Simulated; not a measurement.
# Native defects in HfO₂

Native defects in HfO₂ (P2₁/c): an O vacancy (V_O(2)); an O vacancy (V_O(1)); an O interstitial (O_i), placed in a void with 6 neighbours. All were run with HSE06, at geometries from r²SCAN. Each line is the lowest formation energy of one defect, its slope the charge, its dots the transition levels.

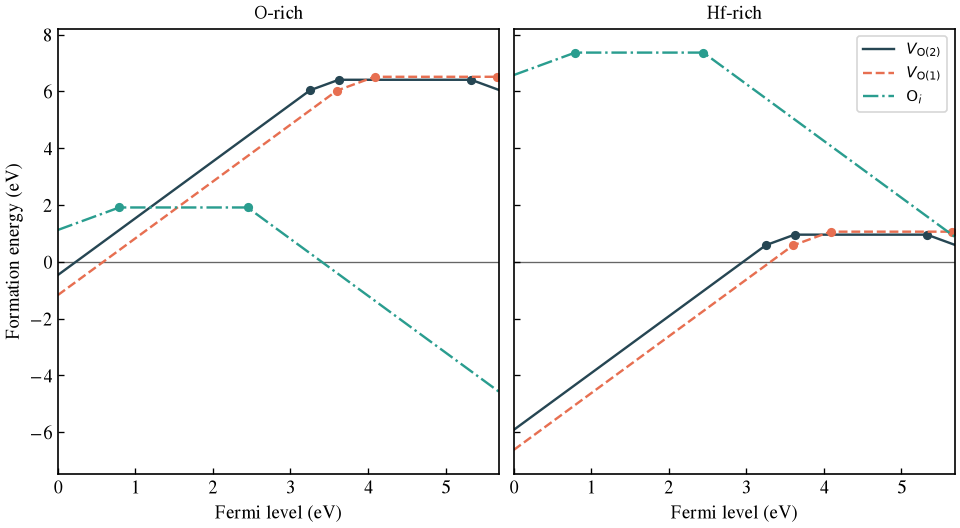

Under O-rich conditions the cheapest of these three at the valence edge is V_O(1) (+2, −1.17 eV) and at the conduction edge O_i (−2, −4.58 eV). Under Hf-rich conditions the cheapest of these three at the valence edge is V_O(1) (+2, −6.62 eV) and at the conduction edge V_O(2) (−1, 0.59 eV). Antisites weren't run.

| defect | charge states | transition levels above the valence edge (eV) |
| --- | --- | --- |
| V_O(2) | +2 to −1 | +2/+1 at 3.25, +1/0 at 3.62 and 0/−1 at 5.33 |
| V_O(1) | +2 to −1 | +2/+1 at 3.60, +1/0 at 4.09 and 0/−1 at 5.66 |
| O_i | +1 to −2 | +1/0 at 0.79 and 0/−2 at 2.45 |

Charged states carry finite-size corrections of up to 0.26 eV. Levels within about 0.2 eV of a band edge can't be told from shallow ones in a cell of 96 atoms. Where a line runs below zero the crystal would take up the defect until the Fermi level has moved. The gap is 5.69 eV in HSE06. Each limit is set by that element alone; where another compound of these elements is stable, the true range is narrower.

Values given without a source come from calculations.

Wall times in the study that this comes from, which may hold more runs than are used here, on shared hosts:

| run | level | formula | atoms | charge | k-mesh | cutoff | hardware | runs | wall time |
| --- | --- | --- | --- | --- | --- | --- | --- | --- | --- |
| SCF and fields at the nuclei | HSE06, spin-polarised | Hf32O63 | 95 | -1 | 1×1×1 | 420 eV | 1 × NVIDIA GB200 with 32 threads of Arm Neoverse V2 | 2 | 24 to 27 s each |
| SCF | HSE06 | Hf32O63 | 95 | 0 | 1×1×1 | 420 eV | 1 × NVIDIA GB200 with 32 threads of Arm Neoverse V2 | 2 | 9.7 to 11 s each |
| SCF and fields at the nuclei | HSE06, spin-polarised | Hf32O63 | 95 | +1 | 1×1×1 | 420 eV | 1 × NVIDIA GB200 with 32 threads of Arm Neoverse V2 | 2 | 24 s each |
| SCF | HSE06 | Hf32O63 | 95 | +2 | 1×1×1 | 420 eV | 1 × NVIDIA GB200 with 32 threads of Arm Neoverse V2 | 2 | 10 s each |
| SCF and bands | HSE06 | HfO2 | 12 | 0 | 2×2×2 | 420 eV | 1 × NVIDIA GB200 with 32 threads of Arm Neoverse V2 | 3 | 1.8 to 1.9 min each |
| place-levels (post-processing) | HSE06 | Hf32O63 | 95 | 0 | – | – | 32 threads of Arm Neoverse V2 | 1 | 0.25 s |
| SCF | HSE06 | Hf32O65 | 97 | -2 | 1×1×1 | 420 eV | 1 × NVIDIA GB200 with 32 threads of Arm Neoverse V2 | 1 | 10 s |
| SCF and fields at the nuclei | HSE06, spin-polarised | Hf32O65 | 97 | -2 | 1×1×1 | 420 eV | 1 × NVIDIA GB200 with 32 threads of Arm Neoverse V2 | 1 | 28 s |
| SCF and fields at the nuclei | HSE06, spin-polarised | Hf32O65 | 97 | -1 | 1×1×1 | 420 eV | 1 × NVIDIA GB200 with 32 threads of Arm Neoverse V2 | 1 | 27 s |
| SCF | HSE06 | Hf32O65 | 97 | 0 | 1×1×1 | 420 eV | 1 × NVIDIA GB200 with 32 threads of Arm Neoverse V2 | 1 | 11 s |
| SCF and fields at the nuclei | HSE06, spin-polarised | Hf32O65 | 97 | 0 | 1×1×1 | 420 eV | 1 × NVIDIA GB200 with 32 threads of Arm Neoverse V2 | 1 | 26 s |
| SCF and fields at the nuclei | HSE06, spin-polarised | Hf32O65 | 97 | +1 | 1×1×1 | 420 eV | 1 × NVIDIA GB200 with 32 threads of Arm Neoverse V2 | 1 | 27 s |
| place-levels (post-processing) | HSE06 | Hf32O65 | 97 | 0 | – | – | 32 threads of Arm Neoverse V2 | 1 | 0.36 s |

Each time is that of one step. Some steps read the files of earlier runs, which need not all be listed here.
